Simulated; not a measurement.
# TeF2: single points with varied inputs

How do the results and run time of TeF2 respond when the settings are drawn wide?

Method: the settings change from run to run; program: unnamed code, Gaussian basis.

2 further runs of the same task are left out: 2 set aside as unsound or not needed.

**1. The relaxed structure**

An earlier PBE0-D4 in a triple-zeta def2 set relaxation fixed the geometry. Te takes a core potential in def2 sets; no spin-orbit term is included.

3 atoms, charge 0, spin multiplicity 1.

Atoms are counted from 1 here; the program's logs count them from 0.

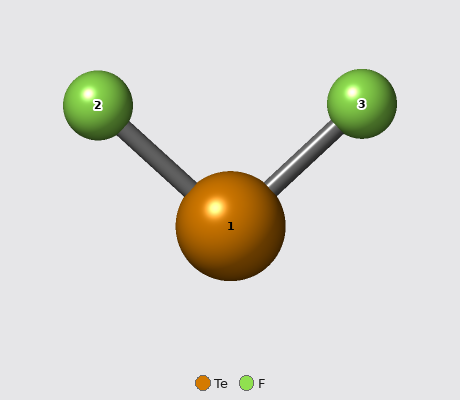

The geometry (tellurium orange, fluorine green); atoms are numbered from 1 in the order of the file.

**2. revPBE0/def2-TZVPP**

This run has atoms shaken by 0.15 Å, D3(BJ) dispersion.

File in.yaml:

```yaml
crystal:
  periodic: [false, false, false]
  atoms:
    - {symbol: Te, position_ang: [-0.239353, -0.027121, -0.725510]}
    - {symbol: F, position_ang: [1.348970, -0.174889, 0.269317]}
    - {symbol: F, position_ang: [-1.385312, -0.231064, 0.396279]}
basis:
  gaussian: {orbitals: def2-TZVPP}
hamiltonian: {xc: {name: revPBE0}, dispersion: d3bj}
output: {forces: true}
```

Started as:

```bash
dft run in.yaml --threads 4 --pin off --events-out ev --progress --plain --max-ram 3916MiB
```

The log of the run:

```text
Functional definition: revPBE0
  name "revPBE0"
  cite "Zhang & Yang, Phys. Rev. Lett. 80, 890 (1998) doi:10.1103/PhysRevLett.80.890"
  cite "Adamo & Barone, J. Chem. Phys. 110, 6158 (1999) doi:10.1063/1.478522"
  cite "Perdew, Burke & Ernzerhof, Phys. Rev. Lett. 77, 3865 (1996) doi:10.1103/PhysRevLett.77.3865"
  parameter a = 0.25
  parameter kappa = 1.245
  parameter beta = 0.06672455060314922
  exchange = (1 - a)*pbe_x(kappa = kappa, mu = beta*pi^2/3) + a*exact_x
  correlation = pbe_c(beta = beta)
750 factors; their error is unknown
mean field evaluation 1: about -12723.3734 eV, gradient 4.4e1 eV
mean field evaluation 2: about -12717.4834 eV, gradient 7.7e1 eV
mean field evaluation 4: about -12726.0210 eV, gradient 3.4e0 eV
mean field evaluation 8: about -12726.0349 eV, gradient 2.7e-2 eV
mean field evaluation 16: about -12726.2046 eV, gradient 7.2e-5 eV
mean field -12726.20462004 eV, -467.6793936551 hartree, gradient 1.9e-5 eV, S^2 0.000000; 0 other end points of the search recorded, 0 dependent functions left out
the calculation of the forces begins
reference -12726.20464723 eV, -467.6793946544 hartree; 21, 21 occupied and 91, 91 virtual orbitals, 750 factors
Total energy: -12726.28107835 eV, -467.6822034463 hartree
Atom 0 at    -0.239353    -0.027121    -0.725510 Å, force    10.056648     2.119570   -11.798175 eV/Å
Atom 1 at     1.348970    -0.174889     0.269317 Å, force     0.380867    -0.130404     0.801100 eV/Å
Atom 2 at    -1.385312    -0.231064     0.396279 Å, force   -10.437515    -1.989165    10.997076 eV/Å
Dipole moment:    -0.288101     0.044138    -0.283131 e Å
```

Wall time 2.2 s (4 threads of Intel Xeon at 2.50GHz, shared host).

Largest force 15.647 eV/Å, dipole 1.95 D.

**3. SVWN5/x2c-TZVPPall**

Set apart from the defaults: multiplicity 3.

File in.yaml:

```yaml
crystal:
  periodic: [false, false, false]
  atoms:
    - {symbol: Te, position_ang: [0.004674, -0.007487, -0.853383]}
    - {symbol: F, position_ang: [1.387508, -0.017822, 0.434488]}
    - {symbol: F, position_ang: [-1.392183, 0.025319, 0.418885]}
basis:
  gaussian: {orbitals: x2c-TZVPPall}
magnetization: {spin_polarized: true, initial_magnetization: 2}
hamiltonian: {xc: {name: SVWN5}}
scf: {omitted_lower_state_checks: [starts]}
```

Launched as before.

The log of the run:

```text
Functional definition: SVWN5
  name "SVWN5"
  cite "Dirac, Proc. Camb. Phil. Soc. 26, 376 (1930) doi:10.1017/S0305004100016108"
  cite "Slater, Phys. Rev. 81, 385 (1951) doi:10.1103/PhysRev.81.385"
  cite "Vosko, Wilk & Nusair, Can. J. Phys. 58, 1200 (1980) doi:10.1139/p80-159"
  exchange = slater_x
  correlation = vwn5_c
these checks for a lower state are left out or cut short: starts
813 factors; their error is unknown
mean field evaluation 1: about -190100.6463 eV, gradient 3.6e1 eV
mean field evaluation 2: about -190061.6533 eV, gradient 1.1e2 eV
mean field evaluation 4: about -190104.5026 eV, gradient 3.8e0 eV
mean field evaluation 8: about -190104.5334 eV, gradient 1.7e-1 eV
mean field evaluation 16: about -190104.5335 eV, gradient 2.5e-6 eV
mean field -190104.53348015 eV, -6986.2127479146 hartree, gradient 2.6e-6 eV, S^2 2.000913; 0 other end points of the search recorded, 0 dependent functions left out
reference -190104.53349896 eV, -6986.2127486060 hartree; 36, 34 occupied and 86, 88 virtual orbitals, 813 factors
Total energy: -190104.53349896 eV, -6986.2127486060 hartree
Relativity: scalar
Checks for a lower state left out: starts
```

It took 2 s on 4 threads of Intel Xeon at 2.50GHz, shared host.

⟨S²⟩ 2.001.

**4. B97M-V/def2-mTZVP**

Options: atoms shaken by 0.03 Å, the search for lower states set to light.

File in.yaml:

```yaml
crystal:
  periodic: [false, false, false]
  atoms:
    - {symbol: Te, position_ang: [0.004508, 0.005466, -0.925927]}
    - {symbol: F, position_ang: [1.348929, 0.017651, 0.480662]}
    - {symbol: F, position_ang: [-1.384263, 0.055235, 0.395929]}
basis:
  gaussian: {orbitals: def2-mTZVP}
hamiltonian: {xc: {name: B97M-V}}
scf: {lower_state_search: light}
output: {forces: true}
```

The command is unchanged.

The log of the run, shortened:

```text
Functional definition: B97M-V
  name "B97M-V"
  cite "Mardirossian & Head-Gordon, J. Chem. Phys. 142, 074111 (2015) doi:10.1063/1.4907719"
  cite "Becke, J. Chem. Phys. 107, 8554 (1997) doi:10.1063/1.475007"
  cite "Vydrov & Van Voorhis, J. Chem. Phys. 133, 244103 (2010) doi:10.1063/1.3521275"
  # Of w^i u^j: cxij and so on, Table III.
[...]
  gx(w, u) = cx00 + cx01*u + cx02*u^2 + (cx10 + cx11*u)*w
  gss(w, u) = css00 + css02*u^2 + css10*w + (css32*w^3 + css42*w^4)*u^2
  gos(w, u) = cos00 + cos01*u + cos03*u^3 + cos10*w + cos32*w^3*u^2
[...]
      + integral(e_c_pw_mod_opposite_spin*gos(b97_w_opposite, b97_u_opposite)) + vv10(b, c)
646 factors; their error is unknown
[...]
mean field -12726.82178925 eV, -467.7020742054 hartree, gradient 7.8e-5 eV, S^2 0.000000; 0 other end points of the search recorded, 0 dependent functions left out
[...]
reference -12726.82183197 eV, -467.7020757751 hartree; 21, 21 occupied and 53, 53 virtual orbitals, 646 factors
Total energy: -12726.82183197 eV, -467.7020757751 hartree
Atom 0 at     0.004508     0.005466    -0.925927 Å, force     0.379758     0.015644     0.940322 eV/Å
Atom 1 at     1.348929     0.017651     0.480662 Å, force    -0.366979    -0.009818    -0.672831 eV/Å
Atom 2 at    -1.384263     0.055235     0.395929 Å, force    -0.012779    -0.005826    -0.267491 eV/Å
Dipole moment:    -0.005832    -0.015315    -0.685271 e Å
```

Run time: 3 s. Hardware: 4 threads of Intel Xeon at 2.50GHz, shared host.

Largest force 1.014 eV/Å, dipole 3.29 D.

**5. The runs in one table**

```csv
level,charge,multiplicity,geometry,functions,energy (eV),time
revPBE0/def2-TZVPP,0,1,shaken,112,-12726.281,2.2 s
SVWN5/x2c-TZVPPall,0,3,relaxed,122,-190104.533,2 s
B97M-V/def2-mTZVP,0,1,shaken,74,-12726.822,3 s
```

**6. Outcome**

| quantity | value |
| --- | --- |
| runs | 3 |
| quickest | SVWN5/x2c-TZVPPall, 2 s |
| slowest | B97M-V/def2-mTZVP, 3 s |

What this shows: The runs differ in state or geometry as well as level, so their energies can't be set against each other. The times lie within a factor of two.
